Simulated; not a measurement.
## C3H6N2: single-point calculation

The run: single-point calculation of C3H6N2, SMILES CC1N=C1N. Method and program: RHF-MP2, frozen core/def2-QZVPP.

The geometry comes from this level: PBE0-D4/def2-TZVP.

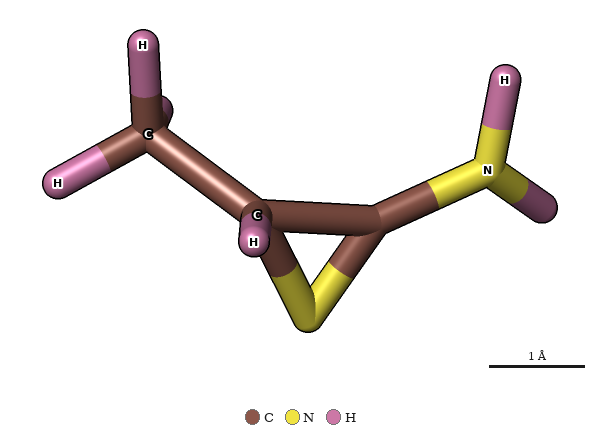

Figure 1. The structure as given in the input (stick view, seen at a tilt).

Summary:

```json
{"quantity": "outcome", "value": "converged"}
{"quantity": "total energy", "value": "−6176.7908 eV"}
{"quantity": "mean-field energy", "value": "−6150.5948 eV"}
{"quantity": "SCF solution under orbital rotations", "value": "stable"}
{"quantity": "hardware", "value": "4 CPU threads, shared host"}
{"quantity": "wall time", "value": "15 s (CPU time 52 s)"}
{"quantity": "peak memory", "value": "2.8 GiB"}
```

Input file:
```yaml
crystal:
  periodic: [false, false, false]
  atoms:
    - {symbol: C, position_ang: [-1.495681, -0.382569, 0.425618]}
    - {symbol: C, position_ang: [-0.087836, -0.013172, 0.797079]}
    - {symbol: N, position_ang: [1.029315, -1.030125, 0.562232]}
    - {symbol: C, position_ang: [0.989149, 0.009697, -0.146017]}
    - {symbol: N, position_ang: [1.636358, 0.641966, -1.129011]}
    - {symbol: H, position_ang: [-2.117891, 0.507094, 0.287750]}
    - {symbol: H, position_ang: [-1.513242, -0.962419, -0.499393]}
    - {symbol: H, position_ang: [-1.952934, -0.987687, 1.213297]}
    - {symbol: H, position_ang: [0.009122, 0.573149, 1.712820]}
    - {symbol: H, position_ang: [2.361543, 0.155781, -1.629711]}
    - {symbol: H, position_ang: [1.207494, 1.431284, -1.574066]}
basis:
  gaussian: {orbitals: "def2-QZVPP.json"}
correlation: {method: mp2}
```

The program's output:
```
Functional definition: HF
  name "HF"
  cite "Fock, Z. Phys. 61, 126 (1930) doi:10.1007/BF01340294"
  parent pbe
  exchange = exact_x
  correlation = 0
2792 factors; integrals over basis functions are off by at most 7.5e-4 eV
mean field evaluation 1: about -6146.1629 eV, gradient 4.1e1 eV
mean field evaluation 2: about -6146.3109 eV, gradient 4.1e1 eV
mean field evaluation 4: about -6150.5043 eV, gradient 5.6e0 eV
mean field evaluation 8: about -6150.5941 eV, gradient 3.2e-1 eV
mean field -6150.59477392 eV, -226.0301889188 hartree, gradient 1.9e-6 eV, S^2 0.000000; 0 other end points of the search recorded, 0 dependent functions left out
5 core orbitals not correlated: weight in the atoms' cores, before any rotation towards them, 1.000 or more for the frozen orbitals, at most 0.000 for the correlated occupied ones
reference -6150.59477392 eV, -226.0301889188 hartree; 14, 14 occupied and 446, 446 virtual orbitals, 2792 factors
second order -26.19604149 eV of doubles, -0.00000000 eV of singles
Total energy: -6176.79081542 eV, -226.9928756874 hartree
```
